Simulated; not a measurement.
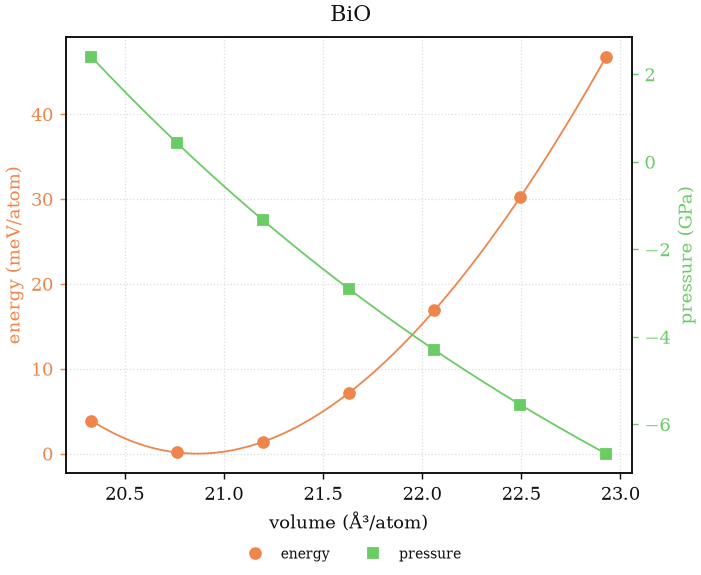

Plotted: energy and pressure against volume for BiO, space group R3m (No. 160).

Cell as given: a = 3.884 Å, b = 3.884 Å, c = 3.884 Å, α = 61.99°, β = 61.99°, γ = 61.99°; 2 atoms.

Calculation: all-electron LAPW DFT, no spin polarisation; energies at scaled volumes of the given cell, shape and fractions fixed, counted from the fit's minimum, third-order Birch-Murnaghan fit. Level: PBEsol.

```tsv
setting	value
k mesh	8×8×8
occupations	Fermi–Dirac
smearing width	0.05 eV
potentials	all electron LAPW, scalar relativistic
program settings	basis error eV/atom 0.0005
```

> What equilibrium volume and bulk modulus follow from the curve?

A third-order Birch–Murnaghan fit gives V0 = 20.87 Å³/atom, B0 = 87.4 GPa and B′ = 4.5.

> Read off the course of the pressure.

It falls from 2.40 GPa at volume 20.33 Å³/atom to −6.67 GPa at 22.93 Å³/atom, and changes sign near 20.87 Å³/atom.

Keep in mind: spin-orbit coupling left out, heavy elements; shape and atomic fractions are frozen while scaling, which makes layered, chain and framework solids too stiff.

Run time: the PBEsol equation of state behind this (2 atoms in its input) took 6.8 min of wall time on one thread of Arm Neoverse V1. The host was shared, so the time is rough. The program was a development build.
